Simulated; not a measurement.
Run report: Cr, geometry relaxation

Cr (R-3m, 1 atom in the cell), computed with DFT r2SCAN, scalar-relativistic, plane waves, PAW, no spin polarisation.

The structure derives from a Materials Project entry. It belongs to a series of runs on one base structure; here: film's bulk on the substrate's plane, third vector and atoms relaxed. Figures and captions count atoms from 1; the log counts them from 0 in places.

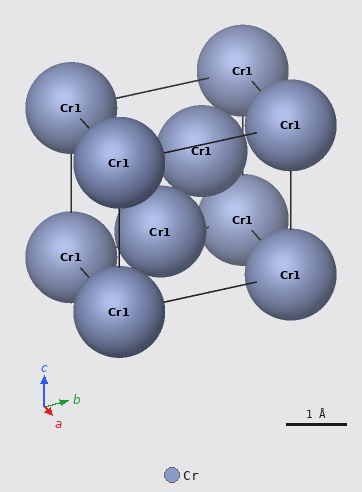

**Figure 1.** The structure as given in the input (spheres-only view of the cell 3 times as large as that of the calculation, set on its symmetry axes, seen slightly off an axis; atoms are numbered from 1 in the order of the input).

### Input file
```yaml
crystal:
  lattice:
    - [3.8492788677, 0.0, 0.0]
    - [-1.9246394338, 3.3335732856, 0.0]
    - [-1.9246394338, 1.1111910952, 0.8555303297]
  atoms:
    - { symbol: Cr, position: [0.0, 0.0, 0.0] }
basis:
  ecutwfc: 500
kpoints:
  mp_grid: { grid: [9, 9, 39] }
hamiltonian:
  xc: r2scan
scf:
  occupations: { method: gaussian, width: 0.1 }
output:
  forces: true
  stress: true
  eigenvalues: true
relax:
  adjacent_minimum: "off"
  f_tol: 0.01
  max_steps: 50
  cell: { fix: [a, b, gamma], stress_tol: 0.1 }
```

Hardware: 8 threads of Intel Xeon @ 2.70GHz, 189 GiB of memory available, shared host.

Command:
```bash
dft run input.yaml --threads 8 --pin off --max-ram 20480MiB --backend cpu --events-out ev --progress --plain --runs-dir out
```

### Output
```
Warning: crystal.symmetry: narrowed to the stabiliser of the k-point mesh — unitary ops 12 → 4; excluded 8 operations that carry a point of the 9×9×39 mesh (shift [0, 0, 0]) off the mesh (the run samples exactly the mesh kpoints.mp_grid names, as under crystal.symmetry.detect: false, and its converged state has the mesh's symmetry, not the crystal's; ε∞, the Born charges and the force constants of a linear response (`dielectric:` by the response, `phonons.method: dfpt`) are averaged over those of the crystal's operations that the state keeps within a tolerance, where `mesh_tensors`, `unaveraged_element` or `gamma_mean_max_change_ev_ang2` stands beside them; a row that `dielectric.field_direction` solves alone is averaged likewise, with nothing beside; a Γ-centred mesh of equal divisions is mapped onto itself by every operation and keeps the whole group, as does a half-shifted one under kpoints.further_shifts: images)
basis.fft_grid_basis auto: the FFT boxes are laid along the combinations [[1, 0, 1], [0, 1, -1], [0, 0, 1]] of the cell's own vectors, 2.381, 2.381 and 2.381 Å long. The dense box has 18×18×18 points. Along the cell's own vectors, as sized, it would have 30×30×18, 2.78 times as many. basis.fft_grid_basis: typed keeps the cell's own vectors: state it where this run's energies or levels are differenced outside the engine with another run's, or held beside a run that keeps those vectors.
Engine: dft, x86_64-unknown-linux-gnu
Pseudopotentials: kind: paw
Pseudopotential: Cr, paw, valence charge 14, recommended cutoff 500 eV (meta_gga), Cr.paw
Functional definition: r2SCAN
  parameter k0 = 0.174
  parameter k1 = 0.065
  parameter a1 = 4.9479
  exchange = r2scan_x(k0 = k0, k1 = k1, a1 = a1)
  correlation = r2scan_c
Crystal: 1 atoms, lattice volume = 10.978 Å³
Basis set: ecut = 500 eV, 285 PW (Γ), FFT grids on a1+a3, a2−a3, a3, exchange–correlation on 72×72×72 points (64 copies of the dense FFT grid, shifted against one another)
Bands: 11, of which v1, the nominal top of the filled ones, is band 7 counted from 1 (6 counted from 0)
Symmetry: 4 space group operations
k-points: 880 of 3159
Non-local potential: Cr, projectors of the file, l = 0: 3, l = 1: 2, l = 2: 3, l = 3: 1
PAW form: soft (Blöchl's): semilocal exchange-correlation on the pseudo side does not see the compensation charge
PAW frozen core: Cr, regenerated for the run's functional (the file was generated under x = pbe(κ = 0.804, μ = 0.2195149727645171), c = pbe(β = 0.06672455060314922))
PAW one-centre angular grid: Cr, 590 points (default); XC on 160 Gauss nodes
Initial density: superposition of atomic densities (neutral atoms: chi_scale 0, normalization atom), corrected by the library's trained network
Initial wavefunctions: pseudopotential atomic-orbital guess
Functional: x = r2scan, c = r2scan; τ floored in thin density (d = 2e-4 eV/Å³)
SCF iter   1: F=—  HF=-3382.412236 eV  |F-HF|=—  |Δ(HF+E_count)|=         —  Δρ=1.76e-2  dr2=2.42e-2  dr2_τ=1.17e-2  ethr=1.77e-3  ⟨swp⟩=4.1  Hψ=47205  notcnv=0
preconditioner: auto → none  [metal: Δε(μ)=0.007 eV  Ē_g=8.219 eV  σ=0.100 eV  W_gap=0.04  n_scr=0 (ndim 8)  ℏωp=27.5 eV  f_vac=0.000  D(μ)=0.51/eV (n_scr^D=0)]
SCF iter   2: F=—  HF=-3382.409169 eV  |F-HF|=—  |Δ(HF+E_count)|=   3.07e-3  Δρ=1.03e-2  dr2=7.14e-3  dr2_τ=5.27e-4  ethr=1.73e-4  ⟨swp⟩=2.9  Hψ=26151  notcnv=0  defer=42
SCF iter   3: F=—  HF=-3382.407286 eV  |F-HF|=—  |Δ(HF+E_count)|=   1.88e-3  Δρ=2.32e-3  dr2=1.13e-4  dr2_τ=1.34e-4  ethr=5.10e-5  ⟨swp⟩=2.6  Hψ=17681  notcnv=0  defer=42
SCF iter   4: F=—  HF=-3382.407556 eV  |F-HF|=—  |Δ(HF+E_count)|=   2.70e-4  Δρ=1.59e-4  dr2=1.25e-6  dr2_τ=6.51e-7  ethr=8.09e-7  ⟨swp⟩=3.0  Hψ=15997  notcnv=0  defer=42
SCF iter   5: F=—  HF=-3382.407553 eV  |F-HF|=—  |Δ(HF+E_count)|=   2.92e-6  Δρ=4.25e-5  dr2=8.38e-8  dr2_τ=1.43e-8  ethr=8.93e-9  ⟨swp⟩=3.0  Hψ=15870  notcnv=0  defer=42
SCF iter   6: F=-3382.407553 eV  HF=-3382.407553 eV  |F-HF|=1.47e-9  |Δ(HF+E_count)|=   2.26e-8  Δρ=1.16e-5  dr2=7.21e-9  dr2_τ=5.16e-10  ethr=5.98e-10  ⟨swp⟩=2.1  Hψ=34459  notcnv=0
the search or the solves at the SCF's close seem to have found levels that the self-consistency loop had missed (the run counts 1). By its estimate they hold under 1e-12 electrons; where the run keeps them, the occupations were computed again with them
SCF 1 converged in 6 iterations: F = -3382.407553 eV  dr2 = 7.21e-9
  greatest PAW one-centre occupation: 1.000 electrons in one spin orbital (limit 2), on the Cr atom at site 0 (counted from 0), in its partial waves of l = 0
relax step   1: F+E_penalty+E_count = -3382.40755312 eV  Δ(F+E_penalty+E_count) = +0.000e0 eV  max|allowed force component| = 0.000e0 eV/Å  Δτ_max = 0.0000 Å  P = +10.030 GPa  Ω = 10.978 Å³  fix = [a, b, gamma]  reactions: a +16.257, b +16.257 GPa; gamma -9.214 GPa/rad  (6 SCF iters, dr2 threshold 1.00e-7 eV, accepted)
Crystal: 1 atoms, lattice volume = 10.935 Å³
Initial density: handed on by an earlier stage of this run
Initial wavefunctions: those handed on with the density
iter 1 solved again at ethr=5.41e-7 eV; its pass at ethr=3.10e-3 eV (dr2=7.57e-5 eV) is discarded
SCF iter   1: F=—  HF=-3382.407556 eV  |F-HF|=—  |Δ(HF+E_count)|=         —  Δρ=1.01e-3  dr2=7.84e-5  dr2_τ=3.76e-4  ethr=5.41e-7  ⟨swp⟩=2.1  Hψ=60855  notcnv=0
preconditioner: auto → none  [metal: Δε(μ)=0.011 eV  Ē_g=8.206 eV  σ=0.100 eV  W_gap=0.06  n_scr=0 (ndim 8)  ℏωp=27.5 eV  f_vac=0.000  D(μ)=0.53/eV (n_scr^D=0)]
SCF iter   2: F=—  HF=-3382.408019 eV  |F-HF|=—  |Δ(HF+E_count)|=   4.62e-4  Δρ=7.05e-4  dr2=2.51e-5  dr2_τ=1.81e-6  ethr=5.41e-7  ⟨swp⟩=2.0  Hψ=15871  notcnv=0
SCF iter   3: F=—  HF=-3382.408014 eV  |F-HF|=—  |Δ(HF+E_count)|=   4.94e-6  Δρ=3.05e-4  dr2=2.32e-6  dr2_τ=5.08e-7  ethr=1.79e-7  ⟨swp⟩=2.7  Hψ=14791  notcnv=0
SCF iter   4: F=—  HF=-3382.408018 eV  |F-HF|=—  |Δ(HF+E_count)|=   4.15e-6  Δρ=7.06e-5  dr2=3.24e-7  dr2_τ=4.89e-8  ethr=1.66e-8  ⟨swp⟩=2.0  Hψ=15851  notcnv=0
SCF iter   5: F=-3382.408018 eV  HF=-3382.408018 eV  |F-HF|=1.32e-8  |Δ(HF+E_count)|=   4.57e-8  Δρ=2.97e-5  dr2=5.93e-8  dr2_τ=1.45e-9  ethr=7.14e-10  ⟨swp⟩=4.3  Hψ=32443  notcnv=0
the search or the solves at the SCF's close seem to have found levels that the self-consistency loop had missed (the run counts 1). By its estimate they hold under 1e-12 electrons; where the run keeps them, the occupations were computed again with them
SCF 2 converged in 5 iterations: F = -3382.408018 eV  dr2 = 5.93e-8
relax step   2: F+E_penalty+E_count = -3382.40801776 eV  Δ(F+E_penalty+E_count) = -4.646e-4 eV  max|allowed force component| = 0.000e0 eV/Å  Δτ_max = 0.0000 Å  P = +11.210 GPa  Ω = 10.935 Å³  energy of the carried Pulay correction = +2.978e-5 eV  fix = [a, b, gamma]  reactions: a +17.229, b +17.229 GPa; gamma -9.783 GPa/rad  (5 SCF iters, dr2 threshold 1.00e-7 eV, accepted)
Crystal: 1 atoms, lattice volume = 10.913 Å³
iter 1 solved again at ethr=1.47e-7 eV; its pass at ethr=3.10e-3 eV (dr2=2.05e-5 eV) is discarded
SCF iter   1: F=—  HF=-3382.407966 eV  |F-HF|=—  |Δ(HF+E_count)|=         —  Δρ=5.31e-4  dr2=2.16e-5  dr2_τ=1.03e-4  ethr=1.47e-7  ⟨swp⟩=2.1  Hψ=59217  notcnv=0
preconditioner: auto → none  [metal: Δε(μ)=0.009 eV  Ē_g=8.220 eV  σ=0.100 eV  W_gap=0.05  n_scr=0 (ndim 8)  ℏωp=27.5 eV  f_vac=0.000  D(μ)=0.53/eV (n_scr^D=0)]
SCF iter   2: F=—  HF=-3382.408090 eV  |F-HF|=—  |Δ(HF+E_count)|=   1.24e-4  Δρ=3.69e-4  dr2=6.98e-6  dr2_τ=4.96e-7  ethr=1.47e-7  ⟨swp⟩=2.0  Hψ=15875  notcnv=0
SCF iter   3: F=—  HF=-3382.408089 eV  |F-HF|=—  |Δ(HF+E_count)|=   1.41e-6  Δρ=1.57e-4  dr2=5.92e-7  dr2_τ=1.32e-7  ethr=4.98e-8  ⟨swp⟩=2.7  Hψ=14752  notcnv=0
SCF iter   4: F=-3382.408090 eV  HF=-3382.408090 eV  |F-HF|=2.06e-8  |Δ(HF+E_count)|=   1.09e-6  Δρ=3.59e-5  dr2=7.74e-8  dr2_τ=1.34e-8  ethr=7.14e-10  ⟨swp⟩=5.0  Hψ=45774  notcnv=0
SCF 3 converged in 4 iterations: F = -3382.408090 eV  dr2 = 7.74e-8
relax step   3: F+E_penalty+E_count = -3382.40808967 eV  Δ(F+E_penalty+E_count) = -7.191e-5 eV  max|allowed force component| = 0.000e0 eV/Å  Δτ_max = 0.0000 Å  P = +11.834 GPa  Ω = 10.913 Å³  energy of the carried Pulay correction = +4.536e-5 eV  fix = [a, b, gamma]  reactions: a +17.742, b +17.742 GPa; gamma -10.090 GPa/rad  (4 SCF iters, dr2 threshold 1.00e-7 eV, accepted)
Initial wavefunctions: pseudopotential atomic-orbital guess (no wavefunctions were taken with the density)
iter 1 solved again at ethr=8.73e-10 eV; its pass at ethr=3.10e-3 eV (dr2=1.22e-7 eV) is discarded
SCF iter   1: F=—  HF=-3382.408048 eV  |F-HF|=—  |Δ(HF+E_count)|=         —  Δρ=3.73e-5  dr2=7.67e-8  dr2_τ=1.33e-8  ethr=8.73e-10  ⟨swp⟩=3.1  Hψ=77035  notcnv=0
preconditioner: auto → none  [metal: Δε(μ)=0.006 eV  Ē_g=8.217 eV  σ=0.100 eV  W_gap=0.03  n_scr=0 (ndim 8)  ℏωp=27.5 eV  f_vac=0.000  D(μ)=0.53/eV (n_scr^D=0)]
SCF iter   2: F=—  HF=-3382.408048 eV  |F-HF|=—  |Δ(HF+E_count)|=   3.03e-9  Δρ=1.57e-5  dr2=9.94e-9  dr2_τ=2.43e-9  ethr=5.48e-10  ⟨swp⟩=1.0  Hψ=9680  notcnv=0
SCF iter   3: F=—  HF=-3382.408048 eV  |F-HF|=—  |Δ(HF+E_count)|=   6.52e-9  Δρ=4.93e-6  dr2=9.45e-10  dr2_τ=1.58e-10  ethr=7.10e-11  ⟨swp⟩=2.4  Hψ=15034  notcnv=0
SCF iter   4: F=—  HF=-3382.408048 eV  |F-HF|=—  |Δ(HF+E_count)|=  4.78e-10  Δρ=2.73e-6  dr2=5.36e-10  dr2_τ=2.35e-11  ethr=6.75e-12  ⟨swp⟩=2.2  Hψ=14852  notcnv=0
SCF iter   5: F=-3382.408048 eV  HF=-3382.408048 eV  |F-HF|=2.73e-12  |Δ(HF+E_count)|=  1.18e-10  Δρ=3.53e-7  dr2=4.29e-12  dr2_τ=1.60e-12  ethr=1.00e-12  ⟨swp⟩=2.3  Hψ=35804  notcnv=0
SCF 4 converged in 5 iterations: F = -3382.408048 eV  dr2 = 4.29e-12
relax step   4: F+E_penalty+E_count = -3382.40804774 eV  Δ(F+E_penalty+E_count) = +4.193e-5 eV  max|allowed force component| = 0.000e0 eV/Å  Δτ_max = 0.0000 Å  P = +11.834 GPa  Ω = 10.913 Å³  fix = [a, b, gamma]  reactions: a +17.743, b +17.743 GPa; gamma -10.091 GPa/rad  stress off target by 1.62e-2 GPa on what of the cell is left free  SCF on the basis re-selected at this cell (its energy is not comparable with the rows above)  (5 SCF iters)
```

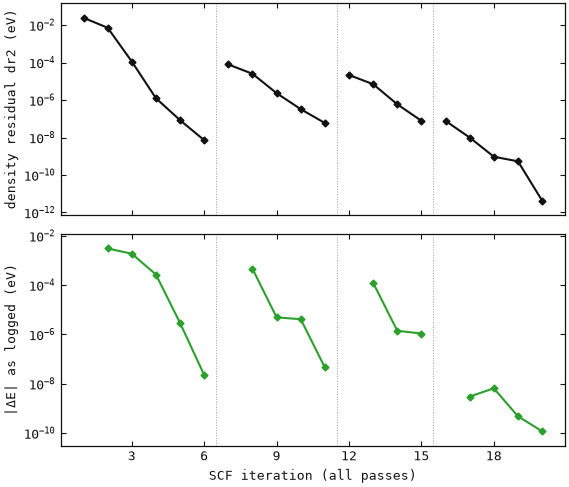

**Figure 2.** Convergence of the self-consistent field: density residual dr2 and size of the energy change against the SCF iteration. The dotted lines part the SCF passes of the relaxation: geometry steps, rejected trials and re-solves on a re-selected basis. The passes take 6, 5, 4 and 5 iterations.

```
basis re-selected at this cell: Δ(F+E_penalty+E_count) = +4.193e-5 eV, ΔP = -0.000 GPa vs the last step (what re-selecting the basis moved, of the pressure what is left beyond the Pulay correction that the steps carried, after the strain that the cell walked since its last selection, with what the two solves' SCF thresholds leave and, on support functions, any second-order correction that the steps lacked; it is no measure of the basis error at this ecutwfc). This SCF's stress stands 1.62e-2 GPa from its target on what of the cell is left free (relax.cell.stress_tol is 1.00e-1 GPa) and its largest allowed force component is 0.00e0 eV/Å (relax.f_tol is 1.00e-2 eV/Å): within both
SCF converged after 5 iterations
Free energy (F): -3382.408048 eV
Harris-Foulkes:  -3382.408048 eV  (|F-HF|=2.73e-12)
Internal energy: -3382.405399 eV  (E = F + TS)
E sigma→0 (E₀):  -3382.406723 eV
Entropy (-TS):   -0.002649 eV (-2.649 meV/atom)
Fermi energy:    20.695707 eV
--- Per-component energies (eV) ---
  E_band       = -144.622526
  E_kinetic    = 345.369426
  E_local      = -1125.536664  (includes V_loc(G=0)·N_el)
  E_nonlocal   = 79.024925
  E_hartree    = 496.458526
  E_xc         = -138.680800
  E_vxc        = -201.837266  (∫ρ·V_xc dr)
  E_paw        = -1202.533257  (= ΣΔE_a)
  E_vpaw       = -247.287748  (= ΣTr[D̂ρ^β])
  E_aug_tail   = 0.000203  (compensation charges beyond the density's cutoff)
  E_vtau       = 12.727589  (kinetic-family band-sum trace: ∫τ·v_τ [+ j·A + Jᵃ·Aᵃ] dr)
  E_ewald      = -1836.235431
  E_core_change = -0.272327  (= ΣΔE_core)
  E_smearing   = -0.002649  (= −TS)
  E_closure    = 0.000000  (closes the sum)
  Σ components = -3382.408048   (vs F -3382.408048, Δ=0.00e0)
--- Forces (eV/Å), atoms counted from 1 ---
  atom   1  Cr     0.00000000    -0.00000000     0.00000000
  max |Σ_I F_I| component: 9.86e-32 eV/Å
--- Stress (GPa, compression-positive) ---
       17.809484      -0.114659      -0.002246
       -0.114659      17.677087       0.001296
       -0.002243       0.001295       0.015589
  P = ⅓ Tr σ = 11.8341 GPa (118.341 kbar)
--- Band table (eV; the first three rows and the last of 880) ---
  k-point 0: bands = ["-54.1415", "-23.6460", "-23.4889", "-23.4863", "12.0546", "19.1801", "19.1802", "20.3233", "22.2430", "22.2438", "43.5333"]
  k-point 1: bands = ["-54.1337", "-23.6803", "-23.4964", "-23.4938", "12.2263", "19.1222", "19.1223", "20.4379", "22.2377", "22.2384", "43.2611"]
  k-point 2: bands = ["-54.1116", "-23.7754", "-23.5192", "-23.5165", "12.7245", "18.9549", "18.9549", "20.7786", "22.2357", "22.2362", "42.4632"]
  k-point 879: bands = ["-53.8259", "-24.6408", "-24.1177", "-23.5931", "16.4123", "17.9203", "19.8722", "22.0202", "22.8781", "26.6179", "32.0335"]
--- Relaxed structure (3 steps of the walk, 3 accepted, 1 SCFs on fresh bases) ---
  F+E_penalty+E_count = -3382.40804774 eV   max|allowed force component| = 0.000e0 eV/Å   (the final SCF, on the basis selected at the relaxed cell)
  cell:  # Å, volume = 10.9130 Å³
    - [3.84927886556631, 1.1767545089910193e-9, 0.00012679152080070414]
    - [-1.924639431714057, 3.3335732844482124, -0.00012679155829510656]
    - [-1.924611252052425, 1.1111748244866595, 0.850373889048004]
  atoms:
    - { symbol: Cr, position: [0.0, 0.0, 0.0] }
```

### Trajectory as extended XYZ (Å, eV, eV/Å), 4 frames, from step=1 to step=4
```
1
Lattice="3.8493 0.0000 0.0000 -1.9246 3.3336 0.0000 -1.9246 1.1112 0.8555" Properties=species:S:1:pos:R:3:forces:R:3 step=1 energy=-3382.40755 pressure_GPa=10.03
Cr    0.0000    0.0000    0.0000    0.0000   0.0000   0.0000
1
Lattice="3.8493 0.0000 -0.0002 -1.9246 3.3336 0.0002 -1.9247 1.1112 0.8523" Properties=species:S:1:pos:R:3:forces:R:3 step=2 energy=-3382.40802 pressure_GPa=11.21
Cr    0.0000    0.0000    0.0000    0.0000   0.0000   0.0000
1
Lattice="3.8493 0.0000 0.0001 -1.9246 3.3336 -0.0001 -1.9246 1.1112 0.8504" Properties=species:S:1:pos:R:3:forces:R:3 step=3 energy=-3382.40809 pressure_GPa=11.83
Cr    0.0000    0.0000    0.0000    0.0000   0.0000   0.0000
1
Lattice="3.8493 0.0000 0.0001 -1.9246 3.3336 -0.0001 -1.9246 1.1112 0.8504" Properties=species:S:1:pos:R:3:forces:R:3 step=4 energy=-3382.40805 pressure_GPa=11.83
Cr    0.0000    0.0000    0.0000    0.0000   0.0000   0.0000
```

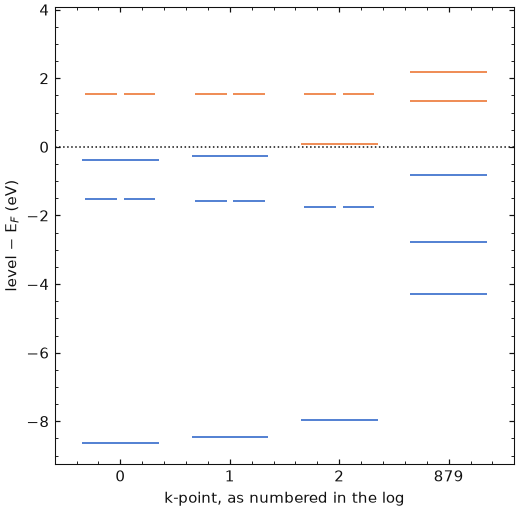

**Figure 3.** Kohn–Sham levels near the Fermi level (dotted) at the few k-points that the log prints; levels within 0.02 eV of each other stand side by side. The system is metallic on the full mesh.

### Key numbers

- outcome: converged
- space group (tolerance 0.01 Å): R-3m (166)
- electrons treated: 14
- free energy: −3382.4080 eV
- Fermi energy: 20.696 eV
- gap on the k-point mesh: none (metallic)
- pressure: 11.83 GPa
- final volume: 10.91 Å³
- largest force (length of the vector) at the end: under 0.001 eV/Å
- final cell: a = 3.849 Å, b = 3.849 Å, c = 2.379 Å, α = 36.02°, β = 143.98°, γ = 120.00°
- wall time: 12 s (CPU time 73 s)
- peak memory: 0.58 GiB

### Remarks

Warnings of the run: the k-point mesh lowers the symmetry that the run can use. The run has no spin polarisation, so a magnetic state may lie lower.
